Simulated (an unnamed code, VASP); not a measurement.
# AlAs: VASP beside the unnamed code

Aim: how closely do two programs agree when they are given the same cell, functional and k mesh?

Program: the unnamed code. Level of theory: plane waves, with VASP 6.6.1 beside it; single point at LDA. Results are calculated unless marked as measured.

## (1) Set-up

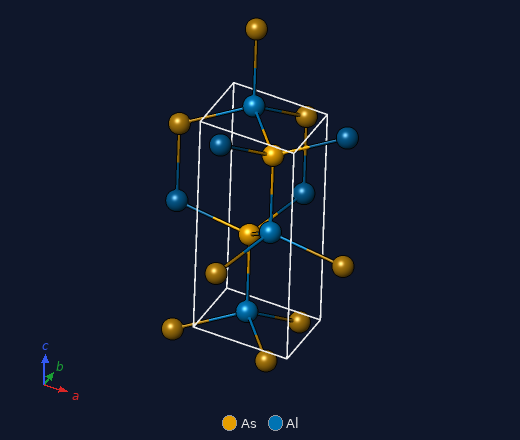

Start, viewed slightly off an axis; arsenic orange, aluminium blue. Some periodic images of atoms are drawn too.

Coordinates:

```
As Al
1.0
     4.00239    0.00000    0.00000
    -2.00120    3.46617    0.00000
     0.00000    0.00000    6.57780
As Al
2 2
Cartesian
  2.0012 1.1554 5.7577
  0.0000 2.3108 2.4688
  2.0012 1.1554 3.2934
  0.0000 2.3108 0.0045
```

## (2) VASP: single point, LDA

A single point gives forces, pressure and levels at one fixed geometry, so differences don't come from the geometry; what else differs is listed under the comparison.

Lines of VASP's logs that name or quote its potential files are left out.

File INCAR:

```
SYSTEM = AlAs
PREC = Accurate
ENCUT = 400
EDIFF = 1E-07
NELM = 100
ISMEAR = 0
SIGMA = 0.01
LREAL = .FALSE.
ALGO = Normal
GGA = CA
NBANDS = 14
LORBIT = 11
LWAVE = .FALSE.
LCHARG = .FALSE.
KPAR = 2
```

File POSCAR:

```
AlAs
1.0
    4.0023940520      0.0000000000      0.0000000000
   -2.0011970260      3.4661749250      0.0000000000
    0.0000000000      0.0000000000      6.5778050000
As Al
2 2
Direct
    0.6666666667      0.3333333333      0.8753170000
    0.3333333333      0.6666666667      0.3753170000
    0.6666666667      0.3333333333      0.5006830000
    0.3333333333      0.6666666667      0.0006830000
```

File KPOINTS:

```
Automatic mesh
0
Gamma
7 7 4
0 0 0
```

The projector-augmented-wave data sets are As and Al (PBE family, release 64).

Launch:

```console
$ mpirun -np 2 vasp_std
```

Numbers of over 12 decimals in the logs are rounded to 6 here.

Log:

```text
[banner, memory and clock lines left out]
running    2 mpi-ranks, on    1 nodes
 distrk:  each k-point on    1 cores,    2 groups
 distr:  one band on    1 cores,    1 groups

 POSCAR found type information on POSCAR AsAl
 POSCAR found :  2 types and       4 ions
|                                                                             |
|               ----> ADVICE to this user running VASP <----                  |
|                                                                             |
|     You enforced a specific xc type in the INCAR file but a different       |
|     [... a line on the potential file left out ...]
|     I HOPE YOU KNOW WHAT YOU ARE DOING!                                     |
|                                                                             |

 LDA part: xc-table for (Slater(with rela. corr.)+CA(PZ))
 , standard interpolation
 POSCAR, INCAR and KPOINTS ok, starting setup
 FFT: planning ... GRIDC
 FFT: planning ... GRID_SOFT
 FFT: planning ... GRID
 WAVECAR not read
 entering main loop
       N       E                     dE             d eps       ncg     rms          rms(c)
DAV:   1     0.340979864611E+02    0.34098E+02   -0.50548E+03   672   0.750E+02
DAV:   2    -0.185872419086E+02   -0.52685E+02   -0.48761E+02   896   0.121E+02
DAV:   3    -0.216195509810E+02   -0.30323E+01   -0.30164E+01   912   0.312E+01
DAV:   4    -0.216547739845E+02   -0.35223E-01   -0.35219E-01   768   0.413E+00
DAV:   5    -0.216554663820E+02   -0.69240E-03   -0.69239E-03   978   0.584E-01    0.445E+00
DAV:   6    -0.211162739596E+02    0.53919E+00   -0.65328E-01   762   0.372E+00    0.251E+00
DAV:   7    -0.209996885852E+02    0.11659E+00   -0.31094E-01   822   0.255E+00    0.860E-01
DAV:   8    -0.209927550152E+02    0.69336E-02   -0.17643E-02   738   0.764E-01    0.101E-01
DAV:   9    -0.209927556019E+02   -0.58667E-06   -0.77198E-04   836   0.178E-01    0.471E-02
DAV:  10    -0.209927875137E+02   -0.31912E-04   -0.50252E-05   826   0.423E-02    0.855E-03
DAV:  11    -0.209927861620E+02    0.13517E-05   -0.83210E-06   822   0.161E-02    0.683E-03
DAV:  12    -0.209927855681E+02    0.59395E-06   -0.18722E-06   828   0.685E-03    0.158E-03
DAV:  13    -0.209927855776E+02   -0.94840E-08   -0.94227E-08   542   0.187E-03
   1 F= -.20992786E+02 E0= -.20992786E+02  d E =-.546823E-25
```

Parts of OUTCAR (step 2):

```text
ion  position               nearest neighbor table
   1  0.667  0.333  0.875-   4 2.45   4 2.45   4 2.45   3 2.46
   2  0.333  0.667  0.375-   3 2.45   3 2.45   3 2.45   4 2.46
   3  0.667  0.333  0.501-   2 2.45   2 2.45   2 2.45   1 2.46
   4  0.333  0.667  0.001-   1 2.45   1 2.45   1 2.45   2 2.46

  LATTYP: Found a hexagonal cell.
 ALAT       =     4.0023940520
 C/A-ratio  =     1.6434676133

 Subroutine GETGRP returns: Found 12 space group operations
 (whereof  6 operations were pure point group operations)

The static configuration has the point symmetry C_3v.
 The point group associated with its full space group is C_6v.

 Found     24 irreducible k-points:

   k-points           NKPTS =     24   k-points in BZ     NKDIM =     24   number of bands    NBANDS=     14

   dimension x,y,z NGX =    28 NGY =   28 NGZ =   48
   dimension x,y,z NGXF=    56 NGYF=   56 NGZF=   96

   ENCUT  =  400.0 eV  29.40 Ry    5.42 a.u.   6.53  6.53 10.73*2*pi/ulx,y,z

   NELECT =      16.0000    total number of electrons

 k-points in reciprocal lattice and weights: Automatic mesh
   0.00000000  0.00000000  0.00000000       0.005
   0.14285714  0.00000000  0.00000000       0.031
   0.28571429 -0.00000000  0.00000000       0.031
   0.42857143  0.00000000  0.00000000       0.031
   0.14285714  0.14285714  0.00000000       0.031
   0.28571429  0.14285714  0.00000000       0.061
   0.42857143  0.14285714  0.00000000       0.031
   0.28571429  0.28571429  0.00000000       0.031
   0.00000000  0.00000000  0.25000000       0.010
[...]
0.42857143  0.14285714  0.50000000       0.031
   0.28571429  0.28571429  0.50000000       0.031

 average (electrostatic) potential at core
       1 -49.3646       2 -49.3646       3 -75.7781       4 -75.7781

 E-fermi :   3.7854

 k-point     1 :       0.0000    0.0000    0.0000
  band No.  band energies     occupation
    ...
      4       2.7437      2.00000
      5       2.7437      2.00000
      6       3.5916      2.00000
      7       3.7158      2.00000
      8       3.7158      2.00000
      9       5.3886      0.00000
     10       5.5797      0.00000
     11       7.6471      0.00000
     12       7.6471      0.00000
     13       8.0876      0.00000
    ...

 k-point     2 :       0.1429    0.0000    0.0000
  band No.  band energies     occupation
    ...
      4       1.4590      2.00000
      5       2.3177      2.00000
      6       2.4045      2.00000
      7       3.3922      2.00000
      8       3.5325      2.00000
      9       6.2634      0.00000
     10       6.5737      0.00000
     11       7.6470      0.00000
     12       8.0616      0.00000
     13       8.3103      0.00000
    ...

 k-point     3 :       0.2857   -0.0000    0.0000
  band No.  band energies     occupation
    ...
      4      -0.0123      2.00000
      5       0.5300      2.00000
      6       1.8498      2.00000
      7       2.7213      2.00000
      8       3.1272      2.00000
      9       5.8361      0.00000
     10       6.9898      0.00000
     11       7.7425      0.00000
     12       8.4253      0.00000
     13       8.6777      0.00000
    ...

  Total       -0.6062187     -0.6062187     -0.6376741      0.0000000     -0.0000000      0.0000000
  in kB      -10.6436006    -10.6436006    -11.1958742      0.0000000     -0.0000000      0.0000000
  external PRESSURE =     -10.8276918 kB  Pullay stress =       0.0000000 kB

  energy-cutoff  :      400.00
  volume of cell :       91.25
      direct lattice vectors                 reciprocal lattice vectors
     4.002394052  0.000000000  0.000000000     0.249850461  0.144251231  0.000000000
    -2.001197026  3.466174925  0.000000000     0.000000000  0.288502462  0.000000000
     0.000000000  0.000000000  6.577805000     0.000000000  0.000000000  0.152026398

 POSITION                                       TOTAL-FORCE (eV/Angst)
 -----------------------------------------------------------------------------------
      2.00120      1.15539      5.75766         0.000000     -0.000000     -0.005488
     -0.00000      2.31078      2.46876        -0.000000      0.000000     -0.005488
      2.00120      1.15539      3.29340         0.000000     -0.000000      0.005488
     -0.00000      2.31078      0.00449        -0.000000      0.000000      0.005488
 -----------------------------------------------------------------------------------
    total drift:                               -0.000000     -0.000000      0.000436

  FREE ENERGIE OF THE ION-ELECTRON SYSTEM (eV)
  ---------------------------------------------------
  free  energy   TOTEN  =       -20.9927855776 eV

  energy  without entropy=      -20.9927855776  energy(sigma->0) =      -20.99278558

 total charge
# of ion       s       p       d       tot
------------------------------------------
    1        1.205   1.684   0.024   2.913
    2        1.205   1.684   0.024   2.913
    3        0.398   0.366   0.000   0.764
    4        0.398   0.366   0.000   0.764
--------------------------------------------------
tot          3.206   4.100   0.048   7.353

[... 3 further parts left out ...]
```

The gap is read on the k-mesh alone, so it is an upper bound where the band edges lie off the mesh. The PAW data sets were made with PBE, though LDA sets exist; this is a small mismatch.

## (3) the unnamed code: single point, LDA

The unnamed code runs on its default PAW (the set named soft_2) files.

The same cell, functional (in two slightly different forms), mesh and smearing now go to the unnamed code, which takes its cutoff from its data sets.

File input.yaml:

```yaml
crystal:
  lattice:
    - [4.002394052, 0.0, 0.0]
    - [-2.001197026, 3.466174925, 0.0]
    - [0.0, 0.0, 6.577805]
  atoms:
    - { symbol: As, position: [0.6666666667, 0.3333333333, 0.875317] }
    - { symbol: As, position: [0.3333333333, 0.6666666667, 0.375317] }
    - { symbol: Al, position: [0.6666666667, 0.3333333333, 0.500683] }
    - { symbol: Al, position: [0.3333333333, 0.6666666667, 0.000683] }
hamiltonian:
  xc: lda
  pseudopotentials: { kind: paw }
kpoints:
  mp_grid: { grid: [7, 7, 4] }
scf:
  occupations: { method: gaussian, width: 0.01 }
  n_extra_bands: 5
output:
  forces: true
  stress: true
  eigenvalues: true
```

Launch:

```console
$ dft run input.yaml --threads 2 --pin off --max-ram 4608MiB --backend cpu --events-out ev --progress --plain --runs-dir out
```

Log:

```text
scf.n_extra_bands = 5 over 18 filled bands (N_el = 36.0): the run solves 23 bands
Engine: dft, aarch64-unknown-linux-gnu
Pseudopotentials: kind: paw
Pseudopotential: As, paw, valence charge 15, recommended cutoff 420 eV (normal), As.paw
Pseudopotential: Al, paw, valence charge 3, recommended cutoff 420 eV (normal), Al.paw
Functional definition: SPW92
  exchange = slater_x
  correlation = pw_c
Crystal: 4 atoms, lattice volume = 91.254 Å³
Basis set: ecut = 420 eV, 1785 PW (Γ)
Bands: 23, of which v1, the nominal top of the filled ones, is band 18 counted from 1 (17 counted from 0)
Symmetry: 12 space group operations
Space group: P63mc (ITA 186), of the structure as read, at distance tolerance 4.5e-5 Å
k-points: 24 of 196 (time reversal used)
Non-local potential: As, projectors of the file, l = 0: 2, l = 1: 2, l = 2: 3, l = 3: 1
Non-local potential: Al, projectors of the file, l = 0: 2, l = 1: 2, l = 2: 1
PAW form: soft (Blöchl's): semilocal exchange-correlation on the pseudo side does not see the compensation charge
PAW frozen core: As, regenerated for the run's functional, and the local potential with it (the file was generated under x = pbe(κ = 0.804, μ = 0.219515), c = pbe(β = 0.066725))
PAW frozen core: Al, regenerated for the run's functional, and the local potential with it (the file was generated under x = pbe(κ = 0.804, μ = 0.219515), c = pbe(β = 0.066725))
PAW one-centre angular grid: As, 590 points (default); XC on 64 Gauss nodes
PAW one-centre angular grid: Al, 110 points (default); XC on 64 Gauss nodes
Initial density: superposition of atomic densities (neutral atoms: chi_scale 0, normalization atom), corrected by the library's trained network
Initial wavefunctions: pseudopotential atomic-orbital guess
Functional: x = slater, c = lda
SCF iter   1: F=—  HF=-10574.950443 eV  |F-HF|=—  |Δ(HF+E_count)|=         —  Δρ=3.85e-3  dr2=6.61e-3  ethr=1.77e-3  ⟨swp⟩=6.6  Hψ=2769  notcnv=0
preconditioner: auto → Resta (q_TF=auto, 2.337 Å⁻¹)  ε∞=4.2  [insulator: Δε(μ)=1.659 eV  Ē_g=8.694 eV  σ=0.010 eV  W_gap=1.00  n_scr=22 (ndim 8)  ℏωp=15.5 eV  f_vac=0.018  D(μ)=0.00/eV (n_scr^D=0)  ε∞_Penn≈4.2]
SCF iter   2: F=—  HF=-10574.948522 eV  |F-HF|=—  |Δ(HF+E_count)|=   1.92e-3  Δρ=2.21e-3  dr2=2.33e-3  ethr=1.84e-5  ⟨swp⟩=2.1  Hψ=914  notcnv=0  defer=24
SCF iter   3: F=—  HF=-10574.948282 eV  |F-HF|=—  |Δ(HF+E_count)|=   2.39e-4  Δρ=2.75e-4  dr2=8.14e-5  ethr=6.48e-6  ⟨swp⟩=2.0  Hψ=619  notcnv=0  defer=24
SCF iter   4: F=—  HF=-10574.948282 eV  |F-HF|=—  |Δ(HF+E_count)|=   3.88e-7  Δρ=6.18e-5  dr2=4.06e-6  ethr=2.26e-7  ⟨swp⟩=2.1  Hψ=702  notcnv=0  defer=24
SCF iter   5: F=—  HF=-10574.948283 eV  |F-HF|=—  |Δ(HF+E_count)|=   1.40e-6  Δρ=1.46e-5  dr2=3.07e-7  ethr=1.13e-8  ⟨swp⟩=2.4  Hψ=740  notcnv=0  defer=24
SCF iter   6: F=-10574.948283 eV  HF=-10574.948284 eV  |F-HF|=8.29e-8  |Δ(HF+E_count)|=   1.30e-7  Δρ=6.07e-6  dr2=2.77e-8  ethr=2.78e-10  ⟨swp⟩=7.2  Hψ=2277  notcnv=0
SCF 1 converged in 6 iterations: F = -10574.948283 eV  dr2 = 2.77e-8
  greatest PAW one-centre occupation: 0.999 electrons in one spin orbital (limit 2), on the As atom at site 1 (counted from 0), in its partial waves of l = 2
SCF converged after 6 iterations
Free energy (F): -10574.948283 eV
Harris-Foulkes:  -10574.948284 eV  (|F-HF|=8.29e-8)
Internal energy: -10574.948283 eV  (E = F + TS)
E sigma→0 (E₀):  -10574.948283 eV
Fermi energy:    6.984764 eV
--- Per-component energies (eV) ---
  E_band       = -546.986496
  E_kinetic    = 254.331603
  E_local      = -4258.079390  (includes V_loc(G=0)·N_el)
  E_nonlocal   = -1308.342420
  E_hartree    = 2269.378259
  E_xc         = -236.641164
  E_vxc        = -217.924427  (∫ρ·V_xc dr)
  E_paw        = -4394.893487  (= ΣΔE_a)
  E_vpaw       = 444.259570  (= ΣTr[D̂ρ^β])
  E_aug_tail   = 0.000011  (compensation charges beyond the density's cutoff)
  E_ewald      = -2904.963588
  E_core_change = 4.261893  (= ΣΔE_core)
  E_smearing   = -0.000000  (= −TS)
  E_closure    = -0.000000  (closes the sum)
  Σ components = -10574.948283   (vs F -10574.948283, Δ=0.00e0)
--- Forces (eV/Å), atoms counted from 1 ---
  atom   1  As     0.00000000     0.00000000    -0.00307196
  atom   2  As    -0.00000000    -0.00000000    -0.00307196
  atom   3  Al     0.00000000     0.00000000     0.00307303
  atom   4  Al    -0.00000000    -0.00000000     0.00307303
  max |Σ_I F_I| component: 2.15e-6 eV/Å
--- Stress (GPa, compression-positive) ---
       -1.650104       0.000000       0.000000
       -0.000000      -1.650104       0.000000
        0.000000       0.000000      -1.704779
  P = ⅓ Tr σ = -1.6683 GPa (-16.683 kbar)
--- Band table (eV; the first three rows and the last of 24) ---
  k-point 0: bands = [... 14 lower, 5.1894, 6.0297, 6.1526, 6.1526, 7.8169, 7.9680, 10.1040, 10.1040, ... 1 higher]
  k-point 1: bands = [... 14 lower, 5.3069, 5.3069, 5.9815, 5.9815, 8.0225, 8.9460, 10.2439, 10.2439, ... 1 higher]
  k-point 2: bands = [... 14 lower, 5.6183, 5.6183, 5.6183, 5.6183, 8.5836, 8.5836, 10.6826, 10.6826, ... 1 higher]
  k-point 23: bands = [... 14 lower, 2.9065, 2.9065, 4.7799, 4.7799, 8.8080, 8.8080, 10.7991, 10.7991, ... 1 higher]
```

The job ended after 3.5 s (2 threads of Arm Neoverse N1, shared host; peak memory 0.29 GiB; 6.6 s of CPU time).

The run ends at a pressure of -1.67 GPa, with forces up to 0.0031 eV/Å.

## (4) Differences

Known differences besides the PAW data sets themselves: the two LDA forms differ slightly; the data sets hold 36 valence electrons in the unnamed code (default PAW (the set named soft_2) files) and 16 in VASP; the cutoff is 420 eV in the unnamed code and 400 eV in VASP; the unnamed code makes its cores anew for this functional, VASP keeps those of its PBE data sets. Total energies have different zeros and are not compared.

Compared:

```
              quantity  unnamed  VASP  difference
        pressure (GPa)   -1.67  -1.08       -0.59
gap on the k mesh (eV)   1.664  1.673      -0.008
```

At this near-relaxed geometry the largest component of a force difference is 2 meV/Å.

## (5) What moves the difference

An all-electron run, which needs no data sets, serves as referee.

```
                              run  difference in gap on the k mesh (eV)
                         as above                               -0.0085
The unnamed code's all-electron LAPW method                                -0.012
```

The further unnamed-code run took 42 s on 2 threads of Arm Neoverse N1, shared host.

## (6) Outcome

```
difference in gap on the k mesh (single point, LDA) : -0.0085 eV
difference in pressure (single point, LDA)          : -0.59 GPa
```

The difference in pressure is -0.59 GPa (single point, LDA), within the 1 GPa picked in this series as the mark of a large difference. For single point, LDA: no further run halves the difference in gap on the k mesh; only the unnamed code's side was varied. The all-electron run, which needs no data set, lies 0.012 eV from VASP and 0.0033 eV from the unnamed code's PAW result, so it sides with the unnamed code. How closely two codes agree says nothing of how well the functional describes the real material.

[Lines on the potential files, build, host, timing and source positions are cut from VASP's logs without a mark.]

[Logs are printed without paths, hosts, clocks, repeated set-up lines and the standing remarks that a program may print on its own settings, such as how far it seeks lower states.]

[Hosts, paths, dates, database ids (printed as entryN), source tags and the programs' standing remarks are cut or masked in the printed files.]
